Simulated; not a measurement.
# Geometry relaxation of CHOSi (charge +1)

- system: CHOSi, charge +1
- method: RKS PBE0-D4/def2-TZVP

Figures and captions count atoms from 1; the log counts them from 0 in places.

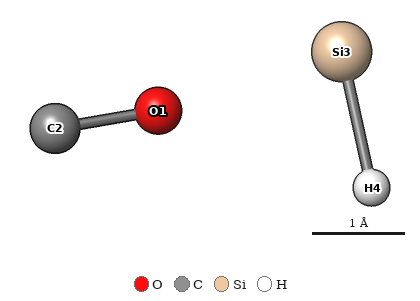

Fig. 1: The input geometry (ball-and-stick view, seen on its broad side; atoms are numbered from 1 in the order of the input). Bond lengths as drawn: C–O 1.16 Å and H–Si 1.54 Å.

## Summary

| quantity | value |
| --- | --- |
| outcome | converged |
| total energy | −10961.3531 eV |
| mean-field energy | −10961.3080 eV |
| dispersion energy | −0.0451 eV |
| SCF solution under orbital rotations | stable |
| largest force (length of the vector) at the end | 0.003 eV/Å |
| hardware | 2 threads of Arm Neoverse V1, 23 GiB of memory available, shared host |
| wall time | 9 s (CPU time 17 s) |
| peak memory | 0.15 GiB |

## Input
```yaml
crystal:
  periodic: [false, false, false]
  atoms:
    - {symbol: O, position_ang: [-0.235773, 0.054978, 0.779660]}
    - {symbol: C, position_ang: [-0.699320, -0.172278, 1.819978]}
    - {symbol: Si, position_ang: [0.707743, 0.733608, -1.020463]}
    - {symbol: H, position_ang: [0.227340, -0.616308, -1.579173]}
basis:
  gaussian: {orbitals: def2-TZVP}
total_charge: 1
hamiltonian: {xc: pbe0, dispersion: d4}
relax: {f_tol: 0.005, max_steps: 200}
```

Launch command:
```bash
dft run in.yaml --threads 2 --pin off --events-out ev --progress --plain --max-ram 4352MiB
```

## Log
```
Functional definition: PBE0
  name "PBE0"
  cite "Adamo & Barone, J. Chem. Phys. 110, 6158 (1999) doi:10.1063/1.478522"
  cite "Perdew, Burke & Ernzerhof, Phys. Rev. Lett. 77, 3865 (1996) doi:10.1103/PhysRevLett.77.3865"
  parent pbe
  parameter a = 0.25
  parameter kappa = 0.804
  parameter beta = 0.06672455060314922
  exchange = (1 - a)*pbe_x(kappa = kappa, mu = beta*pi^2/3) + a*exact_x
  correlation = pbe_c(beta = beta)
643 factors; their error is unknown
mean field evaluation 1: about -10950.0264 eV, gradient 7.9e1 eV
mean field evaluation 2: about -10905.8902 eV, gradient 1.6e2 eV
mean field evaluation 4: about -10960.9724 eV, gradient 1.1e1 eV
mean field evaluation 8: about -10961.2386 eV, gradient 2.4e-2 eV
mean field evaluation 16: about -10961.2807 eV, gradient 1.9e-5 eV
mean field -10961.28070194 eV, -402.8196359733 hartree, gradient 1.9e-5 eV, S^2 0.000000; 0 other end points of the search recorded, 0 dependent functions left out
the calculation of the forces begins
reference -10961.28072944 eV, -402.8196369839 hartree; 14, 14 occupied and 91, 91 virtual orbitals, 643 factors
relax step   1: F+E_penalty+E_count = -10961.32575685 eV  Δ(F+E_penalty+E_count) = +0.000e0 eV  max|allowed force component| = 1.887e0 eV/Å  Δτ_max = 0.0000 Å  (26 SCF iters, accepted)
these checks for a lower state are left out or cut short: starts, cluster_reference, orbital_swaps, neighbouring_geometries, increment
643 factors; their error is unknown
mean field -10961.30729123 eV, -402.8206131117 hartree, gradient 1.8e-5 eV, S^2 0.000000; 0 other end points of the search recorded, 0 dependent functions left out
the calculation of the forces begins
reference -10961.30731868 eV, -402.8206141204 hartree; 14, 14 occupied and 91, 91 virtual orbitals, 643 factors
relax step   2: F+E_penalty+E_count = -10961.35241514 eV  Δ(F+E_penalty+E_count) = -2.666e-2 eV  max|allowed force component| = 1.676e-1 eV/Å  Δτ_max = 0.0197 Å  (28 SCF iters, accepted)
these checks for a lower state are left out or cut short: starts, cluster_reference, orbital_swaps, neighbouring_geometries, increment
643 factors; their error is unknown
mean field evaluation 32: about -10961.3078 eV, gradient 1.9e-5 eV
mean field -10961.30779826 eV, -402.8206317448 hartree, gradient 1.9e-5 eV, S^2 0.000000; 0 other end points of the search recorded, 0 dependent functions left out
the calculation of the forces begins
reference -10961.30782569 eV, -402.8206327530 hartree; 14, 14 occupied and 91, 91 virtual orbitals, 643 factors
relax step   3: F+E_penalty+E_count = -10961.35291768 eV  Δ(F+E_penalty+E_count) = -5.025e-4 eV  max|allowed force component| = 4.042e-2 eV/Å  Δτ_max = 0.0039 Å  (29 SCF iters, accepted)
these checks for a lower state are left out or cut short: starts, cluster_reference, orbital_swaps, neighbouring_geometries, increment
643 factors; their error is unknown
mean field -10961.30788036 eV, -402.8206347620 hartree, gradient 1.9e-5 eV, S^2 0.000000; 0 other end points of the search recorded, 0 dependent functions left out
the calculation of the forces begins
reference -10961.30790778 eV, -402.8206357694 hartree; 14, 14 occupied and 91, 91 virtual orbitals, 643 factors
relax step   4: F+E_penalty+E_count = -10961.35299240 eV  Δ(F+E_penalty+E_count) = -7.472e-5 eV  max|allowed force component| = 2.729e-2 eV/Å  Δτ_max = 0.0021 Å  (30 SCF iters, accepted)
these checks for a lower state are left out or cut short: starts, cluster_reference, orbital_swaps, neighbouring_geometries, increment
643 factors; their error is unknown
mean field -10961.30795440 eV, -402.8206374830 hartree, gradient 1.9e-5 eV, S^2 0.000000; 0 other end points of the search recorded, 0 dependent functions left out
the calculation of the forces begins
reference -10961.30798179 eV, -402.8206384893 hartree; 14, 14 occupied and 91, 91 virtual orbitals, 643 factors
relax step   5: F+E_penalty+E_count = -10961.35304872 eV  Δ(F+E_penalty+E_count) = -5.631e-5 eV  max|allowed force component| = 9.868e-3 eV/Å  Δτ_max = 0.0048 Å  (29 SCF iters, accepted)
these checks for a lower state are left out or cut short: starts, cluster_reference, orbital_swaps, neighbouring_geometries, increment
643 factors; their error is unknown
mean field -10961.30796466 eV, -402.8206378598 hartree, gradient 1.8e-5 eV, S^2 0.000000; 0 other end points of the search recorded, 0 dependent functions left out
the calculation of the forces begins
reference -10961.30799204 eV, -402.8206388661 hartree; 14, 14 occupied and 91, 91 virtual orbitals, 643 factors
relax step   6: F+E_penalty+E_count = -10961.35306952 eV  Δ(F+E_penalty+E_count) = -2.080e-5 eV  max|allowed force component| = 9.074e-3 eV/Å  Δτ_max = 0.0057 Å  (28 SCF iters, accepted)
these checks for a lower state are left out or cut short: starts, cluster_reference, orbital_swaps, neighbouring_geometries, increment
643 factors; their error is unknown
mean field evaluation 64: about -10961.3080 eV, gradient 1.0e-5 eV
mean field -10961.30798427 eV, -402.8206385804 hartree, gradient 1.0e-5 eV, S^2 0.000000; 0 other end points of the search recorded, 0 dependent functions left out
the calculation of the forces begins
reference -10961.30801166 eV, -402.8206395869 hartree; 14, 14 occupied and 91, 91 virtual orbitals, 643 factors
relax step   7: F+E_penalty+E_count = -10961.35308443 eV  Δ(F+E_penalty+E_count) = -1.492e-5 eV  max|allowed force component| = 2.485e-3 eV/Å  Δτ_max = 0.0024 Å  (21 SCF iters, accepted)
```

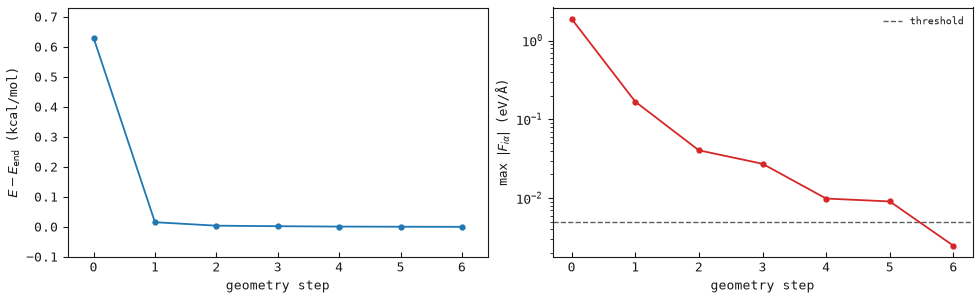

Fig. 2: Progress of the relaxation, step by step (the first geometry is step 0 here and step 1 in the log).

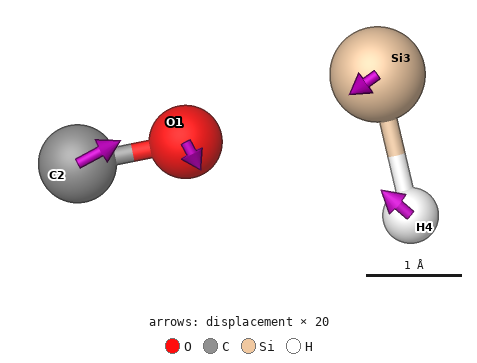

Fig. 3: The starting structure with the displacements as pink arrows, magnified 20 times (ball-and-stick view, seen at a tilt). The two geometries are laid on each other by the best rigid fit. C2 moves most after the best rigid fit: 0.026 Å. By element the largest moves are C 0.026 Å, H 0.021 Å, Si 0.019 Å, O 0.017 Å. Among the contacts that change: Si3–H4 1.538 → 1.513 Å, O1–C2 1.161 → 1.141 Å. Over 6 geometry steps the energy falls by 0.63 kcal/mol. Largest force component: 1.9 eV/Å at the start, 0.0025 eV/Å at the end. (Atoms are counted from 1 in the order of the input.)

```
643 factors; their error is unknown
mean field -10961.30798427 eV, -402.8206385804 hartree, gradient 1.0e-5 eV, S^2 0.000000; 1 other end points of the search recorded, 0 dependent functions left out
the calculation of the forces begins
reference -10961.30801166 eV, -402.8206395869 hartree; 14, 14 occupied and 91, 91 virtual orbitals, 643 factors
Total energy: -10961.35311182 eV, -402.8222969875 hartree
Atom 0 at    -0.239207     0.041156     0.769536 Å, force     0.001038     0.000529    -0.002299 eV/Å
Atom 1 at    -0.686750    -0.160472     1.800059 Å, force    -0.000932    -0.000189     0.002485 eV/Å
Atom 2 at     0.698359     0.723343    -1.007724 Å, force    -0.000416    -0.000472     0.000540 eV/Å
Atom 3 at     0.227588    -0.604027    -1.561870 Å, force     0.000310     0.000132    -0.000726 eV/Å
Dipole moment:     0.217934     0.107633    -0.487940 e Å
```

## Trajectory as extended XYZ (Å, eV, eV/Å), 7 frames, from step=1 to step=7
```
4
Properties=species:S:1:pos:R:3:forces:R:3 step=1 energy=-10961.32576
O    -0.2358    0.0550    0.7797   -0.8058  -0.4016   1.7988
C    -0.6993   -0.1723    1.8200    0.8460   0.4227  -1.8869
Si    0.7077    0.7336   -1.0205   -0.1527  -0.3450  -0.0539
H     0.2273   -0.6163   -1.5792    0.1125   0.3238   0.1421
4
Properties=species:S:1:pos:R:3:forces:R:3 step=2 energy=-10961.35241
O    -0.2372    0.0499    0.7766   -0.0637  -0.0348   0.1378
C    -0.6916   -0.1688    1.8022    0.0775   0.0422  -0.1676
Si    0.7028    0.7267   -1.0159   -0.0408  -0.0832  -0.0014
H     0.2260   -0.6078   -1.5629    0.0270   0.0758   0.0312
4
Properties=species:S:1:pos:R:3:forces:R:3 step=3 energy=-10961.35292
O    -0.2374    0.0484    0.7748    0.0150   0.0027  -0.0404
C    -0.6901   -0.1675    1.7997   -0.0066   0.0012   0.0215
Si    0.7012    0.7244   -1.0146   -0.0086  -0.0046   0.0188
H     0.2263   -0.6053   -1.5599    0.0003   0.0007   0.0001
4
Properties=species:S:1:pos:R:3:forces:R:3 step=4 energy=-10961.35299
O    -0.2371    0.0477    0.7728    0.0096   0.0007  -0.0273
C    -0.6893   -0.1667    1.7984   -0.0050   0.0017   0.0172
Si    0.7004    0.7241   -1.0126   -0.0041   0.0011   0.0137
H     0.2260   -0.6051   -1.5586   -0.0005  -0.0035  -0.0035
4
Properties=species:S:1:pos:R:3:forces:R:3 step=5 energy=-10961.35305
O    -0.2371    0.0461    0.7706   -0.0042  -0.0091  -0.0010
C    -0.6879   -0.1642    1.7980    0.0015   0.0040   0.0015
Si    0.6984    0.7229   -1.0084    0.0055   0.0099  -0.0017
H     0.2266   -0.6048   -1.5602   -0.0028  -0.0048   0.0012
4
Properties=species:S:1:pos:R:3:forces:R:3 step=6 energy=-10961.35307
O    -0.2389    0.0411    0.7685    0.0041   0.0054  -0.0043
C    -0.6866   -0.1609    1.7989   -0.0040  -0.0019   0.0091
Si    0.6987    0.7240   -1.0078   -0.0039  -0.0074   0.0005
H     0.2268   -0.6041   -1.5596    0.0038   0.0040  -0.0053
4
Properties=species:S:1:pos:R:3:forces:R:3 step=7 energy=-10961.35308
O    -0.2392    0.0412    0.7695    0.0010   0.0005  -0.0023
C    -0.6867   -0.1605    1.8001   -0.0009  -0.0002   0.0025
Si    0.6984    0.7233   -1.0077   -0.0004  -0.0005   0.0005
H     0.2276   -0.6040   -1.5619    0.0003   0.0001  -0.0007
```
